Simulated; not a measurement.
**SrO (Fm-3m): P_Sr, q = 0**

Aim: the structure, spin and electronic states of P_Sr in SrO (Fm-3m) with charge 0. The model is a cell of 54 host atoms with 1 Sr taken out and 1 P put in.

Program: an electronic-structure code. Level of theory: plane-wave PAW DFT, r2SCAN; relaxation and single points of a defect supercell. Results are calculated unless marked as measured.

## Step 1: Starting point

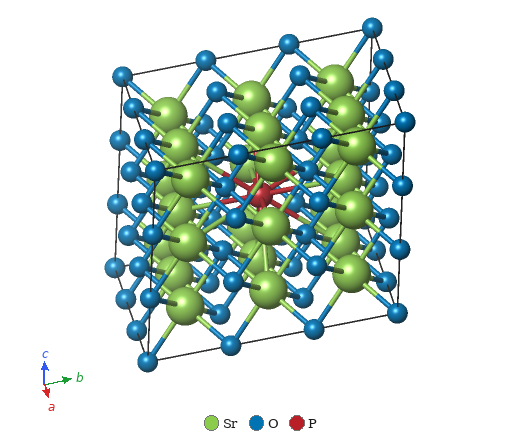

The starting structure, seen slightly off an axis (strontium green, oxygen blue, phosphorus red). Bonds to atoms that aren't drawn are left out. Some periodic images of atoms are drawn too.

The cell holds 54 atoms: 26 Sr, 27 O and 1 P. Cell: a = 10.947 Å, b = 10.947 Å, c = 10.947 Å, α = 60.0°, β = 60.0°, γ = 60.0°. It derives from SrO (space group Fm-3m). Nearest the centre at fractional (0.500, 0.500, 0.500): P27 at 0.00 Å, O30 at 2.58 Å, O36 at 2.58 Å, O52 at 2.58 Å, O48 at 2.58 Å, O46 at 2.58 Å, O34 at 2.58 Å, Sr11 at 3.65 Å.

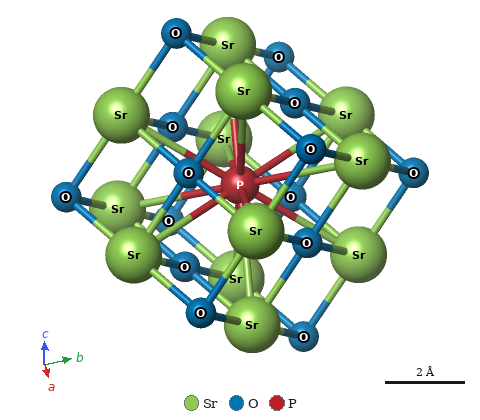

The atoms within 5 Å of the centre.

Structure file:

```xyz
54
Lattice="0.0000 7.7404 7.7404 7.7404 0.0000 7.7404 7.7404 7.7404 0.0000" Properties=species:S:1:pos:R:3 pbc="T T T"
Sr    2.5801    2.5801    2.5801
O     0.0000    0.0000    0.0000
Sr    5.1603    5.1603    2.5801
O     2.5801    2.5801    0.0000
Sr    7.7404    7.7404    2.5801
O     5.1603    5.1603    0.0000
Sr    5.1603    2.5801    5.1603
O     2.5801    0.0000    2.5801
Sr    7.7404    5.1603    5.1603
O     5.1603    2.5801    2.5801
Sr   10.3205    7.7404    5.1603
O     7.7404    5.1603    2.5801
Sr    7.7404    2.5801    7.7404
O     5.1603    0.0000    5.1603
Sr   10.3205    5.1603    7.7404
O     7.7404    2.5801    5.1603
Sr   12.9007    7.7404    7.7404
O    10.3205    5.1603    5.1603
Sr    2.5801    5.1603    5.1603
O     0.0000    2.5801    2.5801
Sr    5.1603    7.7404    5.1603
O     2.5801    5.1603    2.5801
Sr    7.7404   10.3205    5.1603
O     5.1603    7.7404    2.5801
Sr    5.1603    5.1603    7.7404
O     2.5801    2.5801    5.1603
P     7.7404    7.7404    7.7404
O     5.1603    5.1603    5.1603
Sr   10.3205   10.3205    7.7404
O     7.7404    7.7404    5.1603
Sr    7.7404    5.1603   10.3205
O     5.1603    2.5801    7.7404
Sr   10.3205    7.7404   10.3205
O     7.7404    5.1603    7.7404
Sr   12.9007   10.3205   10.3205
O    10.3205    7.7404    7.7404
Sr    2.5801    7.7404    7.7404
O     0.0000    5.1603    5.1603
Sr    5.1603   10.3205    7.7404
O     2.5801    7.7404    5.1603
Sr    7.7404   12.9007    7.7404
O     5.1603   10.3205    5.1603
Sr    5.1603    7.7404   10.3205
O     2.5801    5.1603    7.7404
Sr    7.7404   10.3205   10.3205
O     5.1603    7.7404    7.7404
Sr   10.3205   12.9007   10.3205
O     7.7404   10.3205    7.7404
Sr    7.7404    7.7404   12.9007
O     5.1603    5.1603   10.3205
Sr   10.3205   10.3205   12.9007
O     7.7404    7.7404   10.3205
Sr   12.9007   12.9007   12.9007
O    10.3205   10.3205   10.3205
```

The host's dielectric constants go in as inputs: 3.86 for the electrons alone, 21.43 with the ions, computed on the host (DFPT, PBEsol, on the r2SCAN cell), and a cell off the functional's own equilibrium shifts the ionic part.

The cell's shortest repeat is 10.9 Å.

Spin is on, and the cell's moment is fixed at 1 μB.

## Step 2: Relaxing the atoms, r2SCAN

Each atom starts 0.05 Å or so off its site in a random direction: a symmetric start keeps its symmetry, and would miss off-centre moves and Jahn–Teller distortions. Forces are taken at one point at (¼, ¼, ¼). The electron count is odd, so at least one spin is unpaired; this run locks the moment at 1 μB.

q0_M1.relax/input.yaml

```yaml
crystal:
  lattice:
    - [0.0, 2.58013597, 2.58013597]
    - [2.58013597, 0.0, 2.58013597]
    - [2.58013597, 2.58013597, 0.0]
  atoms:
    - { symbol: Sr, position: [0.5, 0.5, 0.5] }
    - { symbol: O, position: [0.0, 0.0, 0.0] }
  supercell: [3, 3, 3]
  defects: [{ substitution: { at: 26, symbol: P } }]
basis:
  ecutwfc: 500
  xc_grid: 2
hamiltonian:
  xc: r2scan
  pseudopotentials: { kind: paw, paw: { folder: soft_1 } }
kpoints:
  mp_grid: { grid: [1, 1, 1], shift: [0.25, 0.25, 0.25] }
magnetization:
  spin_polarized: true
  initial_magnetization: 1
  spin_locking: { lock_magnetization: hard }
scf:
  occupations: { method: fixed }
  max_iter: 80
output:
  forces: true
  charged_corrections: { epsilon: 3.86, static_epsilon: 21.43 }
relax:
  f_tol: 0.02
  max_steps: 80
  random_displacement: { amplitude: 0.05, seed: 1219 }
checkpoint:
  write: "../q0_M1.relax.run"
  compress: false
  write_wavefunctions: true
  write_every: 100000
```

Run with:

```bash
dft run input.yaml --threads 4 --pin off --max-ram 15073MiB --backend cpu --events-out ev --progress --plain --runs-dir out
```

Numbers of over 12 decimals in the logs are rounded to 6 here.

What it wrote:

```text
[... repeated set-up lines and file paths are left out, and long positions are rounded to six places ...]
Warning: This run holds its total moment fixed (magnetization.spin_locking.lock_magnetization: hard) and mixes its density by anderson or broyden (scf.mixing.algorithm, typed or taken by auto). [...]
Engine: dft, aarch64-unknown-linux-gnu
Pseudopotentials: kind: paw
Pseudopotential: Sr, paw, valence charge 10, recommended cutoff 500 eV (meta_gga), soft_1/Sr.paw
Pseudopotential: O, paw, valence charge 6, recommended cutoff 500 eV (meta_gga), soft_1/O.paw
Pseudopotential: P, paw, valence charge 5, recommended cutoff 500 eV (meta_gga), soft_1/P.paw
Functional definition: r2SCAN
  parameter k0 = 0.174
  parameter k1 = 0.065
  parameter a1 = 4.9479
  exchange = r2scan_x(k0 = k0, k1 = k1, a1 = a1)
  correlation = r2scan_c
Crystal: 54 atoms, lattice volume = 927.516 Å³
Basis set: ecut = 500 eV, 23505 PW (Γ), exchange–correlation on 160×160×160 points (8 copies of the dense FFT grid, shifted against one another)
Bands: 268, of which v1, the nominal top of the filled ones, is band 214 counted from 1 (213 counted from 0)
Symmetry: 1 space group operations
k-points: 1
Non-local potential: Sr, projectors of the file, l = 0: 3, l = 1: 2, l = 2: 2
Non-local potential: O, projectors of the file, l = 0: 2, l = 1: 2, l = 2: 1
Non-local potential: P, projectors of the file, l = 0: 2, l = 1: 2, l = 2: 1
PAW form: soft (Blöchl's): semilocal exchange-correlation on the pseudo side does not see the compensation charge
PAW frozen core: Sr, regenerated for the run's functional (the file was generated under x = pbe(κ = 0.804, μ = 0.219515), c = pbe(β = 0.066725))
PAW frozen core: O, regenerated for the run's functional (the file was generated under x = pbe(κ = 0.804, μ = 0.219515), c = pbe(β = 0.066725))
PAW frozen core: P, regenerated for the run's functional (the file was generated under x = pbe(κ = 0.804, μ = 0.219515), c = pbe(β = 0.066725))
PAW one-centre angular grid: Sr, 302 points (default); XC on 160 Gauss nodes
PAW one-centre angular grid: O, 302 points (default); XC on 160 Gauss nodes
PAW one-centre angular grid: P, 302 points (default); XC on 160 Gauss nodes
Initial density: superposition of atomic densities (chi_scale 0.1, normalization cell, long waves kept (reshape's long-wave potential 0.27 eV rms))
Starting moments: Σ|m| = 1 μB on 54 of 54 sites
Initial wavefunctions: pseudopotential atomic-orbital guess
Functional: x = r2scan, c = r2scan; τ floored in thin density (d = 2e-4 eV/Å³)
SCF iter   1: F=—  HF=-108634.875702 eV  |F-HF|=—  |Δ(HF+E_count)|=         —  Δρ=3.86e-2 (↑3.86e-2 ↓3.82e-2)  dr2=7.64e1  dr2_τ=5.35e-1  dr2_m=7.65e-3  M=1.000 μB ∫|m|=1.028 μB  β_m=1.20  ethr=3.10e-3  ⟨swp⟩=15.0  Hψ=3685  notcnv=0  defer=103
preconditioner: auto → Resta (q_TF=auto, 2.397 Å⁻¹)  ε∞=3.2  [insulator: Δε(μ)=0.042 eV  Ē_g=15.930 eV  n_scr=180 (ndim 8)  ℏωp=23.6 eV  f_vac=0.000  ε∞_Penn≈3.2]
spin=Collinear: Resta preconditioning applied to the charge; magnetization (m = ρ↑ − ρ↓) channel mixes plain (no charge-response kernel on spin).
SCF iter   2: F=—  HF=-108625.753560 eV  |F-HF|=—  |Δ(HF+E_count)|=    9.12e0  Δρ=1.73e-2 (↑1.73e-2 ↓1.72e-2)  dr2=2.11e1  dr2_τ=1.79e-1  dr2_m=8.44e-4  M=1.000 μB ∫|m|=1.078 μB  β_m=1.20  ethr=3.10e-3  ⟨swp⟩=4.5  Hψ=1136  notcnv=0  defer=104  κ⁻¹=1.0e0(r=1)
SCF iter   3: F=—  HF=-108624.633898 eV  |F-HF|=—  |Δ(HF+E_count)|=    1.12e0  Δρ=1.23e-2 (↑1.23e-2 ↓9.98e-3)  dr2=4.41e0  dr2_τ=6.12e-2  dr2_m=1.93e-1  M=1.000 μB ∫|m|=1.192 μB  β_m=1.20  ethr=3.10e-3  ⟨swp⟩=4.0  Hψ=753  notcnv=0  defer=104  κ⁻¹=2.1e-1(r=2)
SCF iter   4: F=—  HF=-108625.598953 eV  |F-HF|=—  |Δ(HF+E_count)|=   9.65e-1  Δρ=7.67e-3 (↑7.67e-3 ↓7.52e-3)  dr2=2.45e0  dr2_τ=1.76e-2  dr2_m=5.53e-3  M=1.000 μB ∫|m|=1.186 μB  β_m=1.20  ethr=1.03e-3  ⟨swp⟩=3.0  Hψ=826  notcnv=0  defer=105  κ⁻¹=1.6e-2(r=3)
SCF iter   5: F=—  HF=-108625.995692 eV  |F-HF|=—  |Δ(HF+E_count)|=   3.97e-1  Δρ=3.73e-3 (↑3.73e-3 ↓3.70e-3)  dr2=4.09e-1  dr2_τ=5.33e-3  dr2_m=1.96e-2  M=1.000 μB ∫|m|=1.285 μB  β_m=1.20  ethr=5.75e-4  ⟨swp⟩=3.0  Hψ=942  notcnv=0  defer=105  κ⁻¹=4.5e-3(r=4)
SCF iter   6: F=—  HF=-108626.139787 eV  |F-HF|=—  |Δ(HF+E_count)|=   1.44e-1  Δρ=2.44e-3 (↑2.44e-3 ↓1.72e-3)  dr2=1.20e-1  dr2_τ=1.30e-3  dr2_m=5.35e-3  M=1.000 μB ∫|m|=1.195 μB  β_m=1.20  ethr=9.58e-5  ⟨swp⟩=3.0  Hψ=778  notcnv=0  defer=105  κ⁻¹=1.6e-3(r=5)
SCF iter   7: F=—  HF=-108626.170245 eV  |F-HF|=—  |Δ(HF+E_count)|=   3.05e-2  Δρ=2.07e-3 (↑2.07e-3 ↓1.26e-3)  dr2=8.12e-2  dr2_τ=5.73e-4  dr2_m=2.66e-3  M=1.000 μB ∫|m|=1.190 μB  β_m=1.20  ethr=2.80e-5  ⟨swp⟩=4.0  Hψ=871  notcnv=0  defer=105  κ⁻¹=2.6e-4(r=6)
SCF iter   8: F=—  HF=-108626.170235 eV  |F-HF|=—  |Δ(HF+E_count)|=   9.90e-6  Δρ=1.55e-3 (↑1.55e-3 ↓1.14e-3)  dr2=5.53e-2  dr2_τ=2.86e-4  dr2_m=9.41e-4  M=1.000 μB ∫|m|=1.204 μB  β_m=1.20  ethr=1.90e-5  ⟨swp⟩=3.5  Hψ=765  notcnv=0  defer=105  κ⁻¹=1.2e-4(r=7)
SCF iter   9: F=—  HF=-108626.161897 eV  |F-HF|=—  |Δ(HF+E_count)|=   8.34e-3  Δρ=6.45e-4 (↑5.23e-4 ↓6.45e-4)  dr2=8.90e-3  dr2_τ=8.59e-5  dr2_m=7.42e-4  M=1.000 μB ∫|m|=1.201 μB  β_m=1.20  ethr=1.30e-5  ⟨swp⟩=4.5  Hψ=874  notcnv=0  defer=105  κ⁻¹=3.4e-5(r=8)
SCF iter  10: F=—  HF=-108626.171047 eV  |F-HF|=—  |Δ(HF+E_count)|=   9.15e-3  Δρ=5.72e-4 (↑5.72e-4 ↓2.55e-4)  dr2=4.09e-3  dr2_τ=4.02e-5  dr2_m=6.02e-4  M=1.000 μB ∫|m|=1.186 μB  β_m=1.20  ethr=2.08e-6  ⟨swp⟩=3.0  Hψ=1092  notcnv=0  defer=105  κ⁻¹=3.7e-5(r=8)
SCF iter  11: F=—  HF=-108626.172774 eV  |F-HF|=—  |Δ(HF+E_count)|=   1.73e-3  Δρ=4.43e-4 (↑4.43e-4 ↓2.11e-4)  dr2=2.69e-3  dr2_τ=2.36e-5  dr2_m=2.83e-4  M=1.000 μB ∫|m|=1.188 μB  β_m=1.20  ethr=9.59e-7  ⟨swp⟩=3.0  Hψ=872  notcnv=0  defer=105  κ⁻¹=1.0e-4(r=8)
SCF iter  12: F=—  HF=-108626.173843 eV  |F-HF|=—  |Δ(HF+E_count)|=   1.07e-3  Δρ=1.43e-4 (↑1.43e-4 ↓1.38e-4)  dr2=5.49e-4  dr2_τ=5.53e-6  dr2_m=1.52e-5  M=1.000 μB ∫|m|=1.185 μB  β_m=1.20  ethr=6.31e-7  ⟨swp⟩=4.0  Hψ=991  notcnv=0  defer=105  κ⁻¹=6.2e-5(r=8)
SCF iter  13: F=—  HF=-108626.173969 eV  |F-HF|=—  |Δ(HF+E_count)|=   1.27e-4  Δρ=6.17e-5 (↑5.53e-5 ↓6.17e-5)  dr2=7.05e-5  dr2_τ=9.45e-7  dr2_m=6.13e-6  M=1.000 μB ∫|m|=1.183 μB  β_m=1.20  ethr=1.29e-7  ⟨swp⟩=3.0  Hψ=987  notcnv=0  defer=105  κ⁻¹=2.1e-4(r=8)
SCF iter  14: F=—  HF=-108626.174024 eV  |F-HF|=—  |Δ(HF+E_count)|=   5.50e-5  Δρ=4.60e-5 (↑4.60e-5 ↓3.08e-5)  dr2=1.87e-5  dr2_τ=3.64e-7  dr2_m=5.54e-6  M=1.000 μB ∫|m|=1.182 μB  β_m=1.20  ethr=1.65e-8  ⟨swp⟩=3.0  Hψ=973  notcnv=0  defer=105  κ⁻¹=4.3e-4(r=8)
[...]
SCF iter   3: F=—  HF=-108629.513892 eV  |F-HF|=—  |Δ(HF+E_count)|=   3.26e-4  Δρ=1.97e-4 (↑1.97e-4 ↓1.92e-4)  dr2=6.99e-4  dr2_τ=1.37e-5  dr2_m=3.97e-6  M=1.000 μB ∫|m|=1.185 μB  β_m=1.20  ethr=4.08e-7  ⟨swp⟩=3.5  Hψ=980  notcnv=0  defer=105  κ⁻¹=1.9e-2(r=2)
SCF iter   4: F=—  HF=-108629.514062 eV  |F-HF|=—  |Δ(HF+E_count)|=   1.70e-4  Δρ=7.82e-5 (↑6.63e-5 ↓7.82e-5)  dr2=1.19e-4  dr2_τ=1.79e-6  dr2_m=2.49e-6  M=1.000 μB ∫|m|=1.185 μB  β_m=1.20  ethr=1.64e-7  ⟨swp⟩=3.5  Hψ=983  notcnv=0  defer=104  κ⁻¹=2.2e-3(r=3)
SCF iter   5: F=—  HF=-108629.514114 eV  |F-HF|=—  |Δ(HF+E_count)|=   5.21e-5  Δρ=3.20e-5 (↑2.73e-5 ↓3.20e-5)  dr2=2.71e-5  dr2_τ=2.87e-7  dr2_m=7.20e-7  M=1.000 μB ∫|m|=1.185 μB  β_m=1.20  ethr=2.79e-8  ⟨swp⟩=3.0  Hψ=900  notcnv=0  defer=104  κ⁻¹=9.9e-4(r=4)
SCF iter   6: F=—  HF=-108629.515846 eV  |F-HF|=—  |Δ(HF+E_count)|=   1.73e-3  Δρ=1.23e-5 (↑1.23e-5 ↓1.21e-5)  dr2=4.28e-6  dr2_τ=6.12e-8  dr2_m=6.99e-8  M=1.000 μB ∫|m|=1.185 μB  β_m=1.20  ethr=6.36e-9  ⟨swp⟩=3.5  Hψ=1030  notcnv=0  defer=104  κ⁻¹=1.5e-4(r=5)
SCF iter   7: F=—  HF=-108629.515848 eV  |F-HF|=—  |Δ(HF+E_count)|=   1.37e-6  Δρ=7.01e-6 (↑6.46e-6 ↓7.01e-6)  dr2=1.15e-6  dr2_τ=1.88e-8  dr2_m=1.92e-8  M=1.000 μB ∫|m|=1.185 μB  β_m=1.20  ethr=1.00e-9  ⟨swp⟩=2.0  Hψ=817  notcnv=0  defer=104  κ⁻¹=3.0e-5(r=6)
SCF iter   8: F=—  HF=-108629.515849 eV  |F-HF|=—  |Δ(HF+E_count)|=   7.87e-7  Δρ=2.71e-6 (↑2.71e-6 ↓2.63e-6)  dr2=1.41e-7  dr2_τ=3.00e-9  dr2_m=1.70e-9  M=1.000 μB ∫|m|=1.185 μB  β_m=1.20  ethr=2.70e-10  ⟨swp⟩=3.0  Hψ=902  notcnv=0  defer=104  κ⁻¹=3.0e-6(r=7)
SCF iter   9: F=—  HF=-108629.515849 eV  |F-HF|=—  |Δ(HF+E_count)|=   8.38e-8  Δρ=1.36e-6 (↑1.36e-6 ↓1.26e-6)  dr2=3.15e-8  dr2_τ=7.12e-10  dr2_m=1.04e-9  M=1.000 μB ∫|m|=1.185 μB  β_m=1.20  ethr=2.34e-11  ⟨swp⟩=4.5  Hψ=1564  notcnv=0  κ⁻¹=1.1e-6(r=8)
SCF iter  10: F=-108629.515849 eV  HF=-108629.515849 eV  |F-HF|=2.69e-9  |Δ(HF+E_count)|=   2.49e-8  Δρ=4.51e-7 (↑4.35e-7 ↓4.51e-7)  dr2=4.81e-9  dr2_τ=7.92e-11  dr2_m=6.95e-11  M=1.000 μB ∫|m|=1.185 μB  ethr=7.38e-12  ⟨swp⟩=4.0  Hψ=1429  notcnv=0
SCF 13 converged in 10 iterations: F = -108629.515849 eV  dr2 = 4.81e-9
relax step  13: F+E_penalty+E_count = -108629.51584869 eV  Δ(F+E_penalty+E_count) = -2.229e-3 eV  max|allowed force component| = 1.637e-2 eV/Å  Δτ_max = 0.0396 Å  (10 SCF iters, accepted)
NSCF: frozen V_eff on 1 k-points
the band table was solved once a step of the walk had ended and its energy, with any forces and stress, was formed, with the checks that follow a solve (2863 applications of the Hamiltonian). They found nothing against the state; [...]
iter 1 solved again at ethr=1.16e-12 eV; its pass at ethr=3.10e-3 eV (dr2=4.95e-9 eV) is discarded
SCF iter   1: F=—  HF=-108629.515849 eV  |F-HF|=—  |Δ(HF+E_count)|=         —  Δρ=4.51e-7 (↑4.35e-7 ↓4.51e-7)  dr2=4.82e-9  dr2_τ=7.90e-11  dr2_m=6.98e-11  M=1.000 μB ∫|m|=1.185 μB  β_m=1.20  ethr=1.16e-12  ⟨swp⟩=2.0  Hψ=1921  notcnv=0
SCF iter   2: F=-108629.515849 eV  HF=-108629.515849 eV  |F-HF|=1.78e-9  |Δ(HF+E_count)|=   1.50e-9  Δρ=3.24e-7 (↑3.18e-7 ↓3.24e-7)  dr2=2.69e-9  dr2_τ=3.57e-11  dr2_m=6.45e-12  M=1.000 μB ∫|m|=1.185 μB  ethr=1.13e-12  ⟨swp⟩=3.0  Hψ=1006  notcnv=0
SCF 14 converged in 2 iterations: F = -108629.515849 eV  dr2 = 2.69e-9
NSCF: frozen V_eff on 1 k-points
the band table was solved once a step of the walk had ended and its energy, with any forces and stress, was formed, with the checks that follow a solve (1924 applications of the Hamiltonian). They found nothing against the state; [...]
SCF converged after 2 iterations
Stability not checked: this state was not tested for a lower state beside it, because the mixer in use, unlike msr1, does not test its closes by its own steps (another_mixer; see scf.mixing.algorithm and scf.lower_state_search)
Magnetization: 1.0000 μB (214.0000 up, 213.0000 down)
Absolute magnetization: 1.1870 μB (∫|ρ↑−ρ↓|, with the PAW one-centre terms)
Spin contamination: 0.0111 ħ² per cell (⟨S²⟩ above its minimum at these occupations)
Per-site moments (μB) at R_I (Å): [(5.818000669398532e-6, 1.059247), (0.000713805, 1.020249), (3.930267186843718e-5, 1.061785), [... 51 left out ...]
Free energy (F): -108629.515849 eV
Harris-Foulkes:  -108629.515849 eV  (|F-HF|=1.78e-9)
Internal energy: -108629.515849 eV  (E = F + TS)
E sigma→0 (E₀):  -108629.515849 eV
Fermi energy:    9.722176 (↑ 9.722176, ↓ 7.889786) eV
--- Per-component energies (eV) ---
  E_band       = -1922.161014
  E_kinetic    = 10789.740386
  E_local      = -23988.339224  (includes V_loc(G=0)·N_el)
  E_nonlocal   = 7473.859978
  E_hartree    = 6532.082694
  E_xc         = -6329.915014
  E_vxc        = -7341.084439  (∫ρ·V_xc dr)
  E_paw        = -75514.738907  (= ΣΔE_a)
  E_vpaw       = -2342.185015  (= ΣTr[D̂ρ^β])
  E_aug_tail   = 0.007226  (compensation charges beyond the density's cutoff)
  E_vtau       = 421.674539  (kinetic-family band-sum trace: ∫τ·v_τ [+ j·A + Jᵃ·Aᵃ] dr)
  E_ewald      = -27587.462793
  E_core_change = -4.750194  (= ΣΔE_core)
  E_smearing   = -0.000000  (= −TS)
  E_closure    = 0.000000  (closes the sum)
  Σ components = -108629.515849   (vs F -108629.515849, Δ=0.00e0)
--- Forces (eV/Å), atoms counted from 1 ---
  atom   1  Sr     0.00028470    -0.00005863     0.00003365
  atom   2  O     -0.00853545     0.00028747     0.00004814
  [... 6 atoms left out ...]
  atom   9  Sr    -0.00021243    -0.00031713     0.00042787
  [... 1 atom left out ...]
  atom  11  Sr     0.00155095     0.00176242     0.00316121
  [... 3 atoms left out ...]
  atom  15  Sr     0.00055202     0.00325724     0.00149175
  [... 11 atoms left out ...]
  atom  27  P      0.00915901    -0.00073769     0.00133736
  [... 2 atoms left out ...]
  atom  30  O     -0.00046479    -0.00130081    -0.00292747
  [... 3 atoms left out ...]
  atom  34  O     -0.00004966    -0.00273580    -0.00135872
  [... 1 atom left out ...]
  atom  36  O     -0.00044524    -0.00695589    -0.00768193
  [... 9 atoms left out ...]
  atom  46  O     -0.00956699     0.00548335     0.00531599
  [... 1 atom left out ...]
  atom  48  O     -0.00478642    -0.00482373     0.01609675
  [... 3 atoms left out ...]
  atom  52  O     -0.00587320     0.01650078    -0.00585945
  [... 2 atoms left out ...]
  max |Σ_I F_I| component: 9.32e-3 eV/Å
--- Band table (eV) ---
  k-point 0 ↑: bands = ["-26.2251", "-26.1955", "-26.1578", "-26.1342", [... 260 left out ...] "15.4165", "15.4571", "15.5203", "15.6479"]
  k-point 0 ↓: bands = ["-26.2243", "-26.1947", "-26.1578", "-26.1342", [... 260 left out ...] "15.4403", "15.4672", "15.5394", "15.6639"]
--- Relaxed structure (13 steps of the walk, 11 accepted, 0 SCFs on fresh bases) ---
  F+E_penalty+E_count = -108629.51584869 eV   max|allowed force component| = 1.637e-2 eV/Å
  atoms:
    - { symbol: Sr, position: [0.167808, 0.166147, 0.165676] }
    - { symbol: O, position: [-0.013378, 0.000106, -0.000394] }
    [... 6 atoms left out ...]
    - { symbol: Sr, position: [0.184847, 0.500079, 0.499668] }
    [... 1 atom left out ...]
    - { symbol: Sr, position: [0.173741, 0.501046, 0.826159] }
    [... 3 atoms left out ...]
    - { symbol: Sr, position: [0.173702, 0.826643, 0.500600] }
    [... 11 atoms left out ...]
    - { symbol: P, position: [0.567910, 0.500244, 0.500114] }
    [... 2 atoms left out ...]
    - { symbol: O, position: [0.320575, 0.316716, 0.683032] }
    [... 3 atoms left out ...]
    - { symbol: O, position: [0.320588, 0.683442, 0.316287] }
    [... 1 atom left out ...]
    - { symbol: O, position: [0.305794, 0.689010, 0.688474] }
    [... 9 atoms left out ...]
    - { symbol: O, position: [0.684005, 0.311413, 0.310901] }
    [... 1 atom left out ...]
    - { symbol: O, position: [0.658666, 0.375767, 0.623439] }
    [... 3 atoms left out ...]
    - { symbol: O, position: [0.658489, 0.623693, 0.375554] }
    [... 2 atoms left out ...]
```

It took 11 min on 4 threads of Arm Neoverse V1, shared host; peak memory 3.8 GiB; 44 min of CPU time.

(Part 1 of 2 ends here.)

[Logs are printed without paths, hosts, clocks, repeated set-up lines and the standing remarks that a program may print on its own settings, such as how far it seeks lower states.]

[Hosts, paths, dates, database ids (printed as entryN), source tags and the programs' standing remarks are cut or masked in the printed files.]

[A defect's name tells the site on which it was built; relaxed atoms can leave that site.]

[For some hosts the program warned that the k-mesh of the response run may be too coarse for force constants and the static dielectric constant; such warnings are not shown here.]
